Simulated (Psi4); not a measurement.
# B3LYP/6-31G(d) (Cartesian functions) run of HF (hydrogen fluoride)

What is the energy change on altering one bond length of HF (hydrogen fluoride) at B3LYP/6-31G* (Cartesian functions)? 

The results are computed with Psi4 1.11.

**What was measured.**

From NIST CCCBDB, for the gas: dipole moment 1.82 D.

The results are compared with them further down.

## Step 1: The system as given

HF: 2 atoms, total charge 0, spin state singlet. SMILES: `F`. The coordinates come from a PBE0-D4/def2-TZVP relaxation.

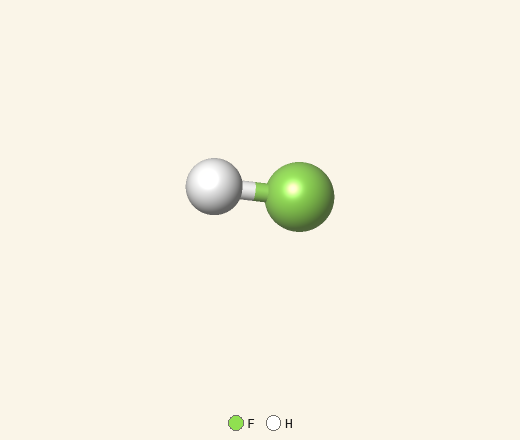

The structure, seen from a chosen angle (fluorine green, hydrogen white).

## Step 2: Energy and gradient at B3LYP/6-31G(d) (Cartesian functions)

File calc.dat:

```
memory 1600 MB

molecule geom {
  0 1
  F     -0.390000     0.144600    -0.196400
  H      0.390000    -0.144600     0.196400
  symmetry c1
}

set basis 6-31G*
set reference rks
set puream false
set e_convergence 1e-09
set d_convergence 1e-08
set scf_type pk
set dft_radial_points 99
set dft_spherical_points 590

gradient("b3lyp")
print_variables()
```

Started as:

```sh
psi4 -i calc.dat -o calc.out -n 1
```

calc.out:

```text
[...]
  Running in c1 symmetry.
[...]
  Nuclear repulsion =    5.176952311050555
[...]
  Multiplicity = 1
[...]
  Nalpha       = 5
  Nbeta        = 5
[...]
    Number of basis functions: 17
[...]
   @RKS iter   1:  -100.36982044251403   -1.58078e-01   2.33212e-02 DIIS/ADIIS
[...]
   @RKS iter   8:  -100.41996942701954   -4.26326e-14   6.02064e-10 DIIS
[...]
    Orbital Energies [Eh]
    ---------------------
    Doubly Occupied:
       1A    -24.663038     2A     -1.172001     3A     -0.522144
       4A     -0.377468     5A     -0.377468
[...]
  @RKS Final Energy:  -100.41996942701954
   => Energetics <=
    Nuclear Repulsion Energy =              5.1769523110505551
    One-Electron Energy =                -150.6769431224420543
    Two-Electron Energy =                  53.8579332954187180
    DFT Exchange-Correlation Energy =      -8.7779119110467452
    Empirical Dispersion Energy =           0.0000000000000000
    VV10 Nonlocal Energy =                  0.0000000000000000
    Total Energy =                       -100.4199694270195380
[...]
 Multipole Moments:
 ------------------------------------------------------------------------------------
     Multipole            Electronic (a.u.)      Nuclear  (a.u.)        Total (a.u.)
 ------------------------------------------------------------------------------------
 L = 1.  Multiply by 2.5417464519 to convert [e a0] to [Debye]
 Dipole X            :          0.0000000           -0.0000000            0.0000000
 Dipole Y            :         -0.0000000            0.0000000           -0.0000000
 Dipole Z            :         -0.1376784            0.8627082            0.7250298
 Magnitude           :                                                    0.7250298
[...]
  -Total Gradient:
     Atom            X                  Y                   Z
    ------   -----------------  -----------------  -----------------
       1        0.000000000000     0.000000000000     0.015733804475
       2       -0.000000000000    -0.000000000000    -0.015733964175
[...]
```

Wall time 7.5 s (1 thread of Intel Xeon at 2.50GHz (Skylake/Cascade Lake), shared host); peak memory 0.27 GiB.

## Step 3: The distorted shape, same level

File fh.in:

```
memory 1600 mb

molecule m {
  0 1
  F     -0.507038     0.187994    -0.255339
  H      0.390000    -0.144600     0.196400
  symmetry c1
  no_reorient
  no_com
}

set basis 6-31G*
set puream false
set e_convergence 1e-09
set d_convergence 1e-08
set scf_type pk
set dft_radial_points 99
set dft_spherical_points 590

energy_value, wavefunction = gradient('b3lyp', return_wfn=True)
oeprop(wavefunction, 'DIPOLE', 'MAYER_INDICES', 'MULLIKEN_CHARGES', title='B3LYP')
print_variables()
```

Started as:

```sh
psi4 fh.in fh.out -n 1
```

fh.out:

```text
[...]
  Running in c1 symmetry.
[...]
  Nuclear repulsion =    4.501507329650988
[...]
  Multiplicity = 1
[...]
  Nalpha       = 5
  Nbeta        = 5
[...]
    Number of basis functions: 17
[...]
   @RKS iter   1:  -100.35150269047713   -2.11147e-01   2.34858e-02 DIIS/ADIIS
[...]
   @RKS iter   8:  -100.40827615773910   -1.35003e-12   2.50078e-09 DIIS
[...]
    Orbital Energies [Eh]
    ---------------------
    Doubly Occupied:
       1A    -24.667168     2A     -1.135089     3A     -0.493276
       4A     -0.366904     5A     -0.366904
[...]
  @RKS Final Energy:  -100.40827615773910
   => Energetics <=
    Nuclear Repulsion Energy =              4.5015073296509875
    One-Electron Energy =                -149.5002028307776527
    Two-Electron Energy =                  53.3213536307489022
    DFT Exchange-Correlation Energy =      -8.7309342873613325
    Empirical Dispersion Energy =           0.0000000000000000
    VV10 Nonlocal Energy =                  0.0000000000000000
    Total Energy =                       -100.4082761577390954
[...]
  -Total Gradient:
     Atom            X                  Y                   Z
    ------   -----------------  -----------------  -----------------
       1       -0.074457792884     0.027606651186    -0.037496169504
       2        0.074457950378    -0.027606709580     0.037496248816
[...]
 Multipole Moments:
 ------------------------------------------------------------------------------------
     Multipole            Electronic (a.u.)      Nuclear  (a.u.)        Total (a.u.)
 ------------------------------------------------------------------------------------
 L = 1.  Multiply by 2.5417464519 to convert [e a0] to [Debye]
 Dipole X            :          8.5510443           -7.8864734            0.6645709
 Dipole Y            :         -3.1704625            2.9240602           -0.2464024
 Dipole Z            :          4.3062158           -3.9715448            0.3346710
 Magnitude           :                                                    0.7838196
[...]
  Mulliken Charges: (a.u.)
   Center  Symbol    Alpha    Beta     Spin     Total
       1     F     4.72139  4.72139  0.00000 -0.44277
       2     H     0.27861  0.27861  0.00000  0.44277
   Total alpha =  5.00000, Total beta =  5.00000, Total charge =  0.00000
  Mayer Bond Indices:
[...]
```

Run time: 6.9 s. Hardware: 1 thread of Intel Xeon at 2.50GHz (Skylake/Cascade Lake), shared host; peak memory 0.26 GiB.

## Step 4: Outcome

At B3LYP/6-31G* (Cartesian functions):

```
                                                         quantity          value
                                        first shape: total energy  -100.41997 Eh
                                       first shape: dipole moment         1.84 D
                                         first shape: HOMO energy      -10.27 eV
                                         first shape: LUMO energy        1.81 eV
                                       first shape: HOMO–LUMO gap       12.08 eV
                            first shape: largest force on an atom     0.809 eV/Å
                                    distorted shape: total energy  -100.40828 Eh
                                   distorted shape: dipole moment         1.99 D
                                     distorted shape: HOMO energy       -9.98 eV
                                     distorted shape: LUMO energy        0.43 eV
                                   distorted shape: HOMO–LUMO gap       10.41 eV
                        distorted shape: largest force on an atom     4.516 eV/Å
energy change with the F1–H2 bond stretched from 0.920 to 1.058 Å       0.318 eV
```

**Reading.** With the F1–H2 bond stretched from 0.920 to 1.058 Å the energy rises by 0.32 eV (7.3 kcal/mol). The first shape isn't relaxed at this level, so the change isn't measured from a minimum. The largest force (first shape) is 0.81 eV/Å: the shape isn't a stationary point for this species at this level. Experiment gives 1.82 D for the dipole moment (NIST CCCBDB), so the computed value is 0.02 D (1.3 %) too high.
